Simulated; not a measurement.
# V_Hg in Al₂HgS₄: formation energy and charge states

A Hg vacancy (V_Hg) in Al₂HgS₄ (Fd3̄m), in a supercell of 56 atoms. The energies are PBEsol results of an electronic-structure code. Formation energies are given with chemical potentials of the pure elements. For Hg this is the Hg-rich limit, where the defect costs the most; other conditions shift all charge states alike. The solid line is the lowest formation energy, dotted lines continue each charge state, and the slope is the charge.

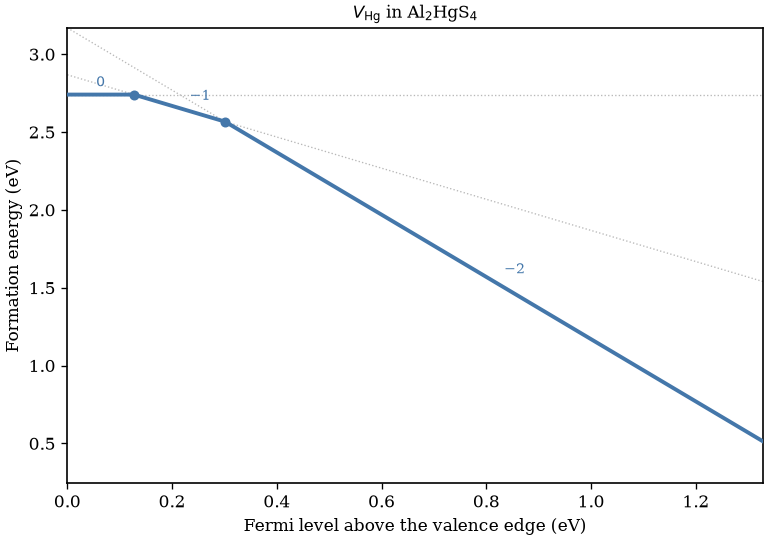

## Exercises

1. Where is the level ε(0/−1)?
2. Does it act as a donor or an acceptor when the Fermi level is in the middle of the gap?

## Answers

1. 0.13 eV above the valence edge, which is 1.20 eV below the conduction edge.
2. As an acceptor: it is negatively charged.

Levels within about 0.2 eV of a band edge can't be told from shallow ones in a cell of 56 atoms. Charge states from +1 to −2 were run. In charge state +1 carriers would sit in a band of the host, so it is left out. The corrections for finite cell size reach 1.39 eV. PBEsol gives a gap of 1.33 eV, probably less than the measured one, and it can misplace deep levels by several tenths of an eV. The host's structure is taken as given; whether Al₂HgS₄ has it at room conditions isn't tested.

Values given without a source come from calculations.

Wall times in the study that this comes from, which may hold more runs than are used here, all on 4 threads of Arm Neoverse V2, shared host:

| run | level | formula | atoms | charge | k-mesh | cutoff | runs | wall time |
| --- | --- | --- | --- | --- | --- | --- | --- | --- |
| relaxation of atoms | PBEsol | Al16Hg7S32 | 55 | -2 | 1×1×1 | 420 eV | 1 | 48 s |
| relaxation of atoms | PBEsol, spin-polarised | Al16Hg7S32 | 55 | -1 | 1×1×1 | 420 eV | 1 | 3.1 min |
| relaxation of atoms | PBEsol | Al16Hg7S32 | 55 | 0 | 1×1×1 | 420 eV | 1 | 60 s |
| relaxation of atoms | PBEsol, spin-polarised | Al16Hg7S32 | 55 | 0 | 1×1×1 | 420 eV | 1 | 2.2 min |
| relaxation of atoms | PBEsol, spin-polarised | Al16Hg7S32 | 55 | +1 | 1×1×1 | 420 eV | 2 | 2.9 to 3.8 min each |
| relaxation of atoms | PBEsol | Al2HgS4 | 56 | 0 | 1×1×1 | 420 eV | 1 | 21 s |
| SCF and bands | PBEsol | Al2HgS4 | 14 | 0 | 5×5×5 | 420 eV | 2 | 32 s each |
| SCF, from a saved state | PBEsol | Al16Hg7S32 | 55 | -2 | 2×2×2 | 420 eV | 1 | 60 s |
| SCF, from a saved state | PBEsol | Al16Hg7S32 | 55 | 0 | 2×2×2 | 420 eV | 5 | 62 to 70 s each |
| SCF and fields at the nuclei, from a saved state | PBEsol, spin-polarised | Al16Hg7S32 | 55 | -1 | 2×2×2 | 420 eV | 1 | 2.8 min |
| SCF and fields at the nuclei, from a saved state | PBEsol, spin-polarised | Al16Hg7S32 | 55 | 0 | 2×2×2 | 420 eV | 1 | 2.6 min |
| SCF and fields at the nuclei, from a saved state | PBEsol, spin-polarised | Al16Hg7S32 | 55 | +1 | 2×2×2 | 420 eV | 2 | 2.5 to 3.4 min each |
| SCF | PBEsol | Al2HgS4 | 56 | 0 | 2×2×2 | 420 eV | 1 | 21 s |
| place-levels (post-processing) | PBEsol | Al16Hg7S32 | 55 | 0 | – | – | 1 | 0.56 s |

Each time is that of one step. Some steps read the files of earlier runs, which need not all be listed here.
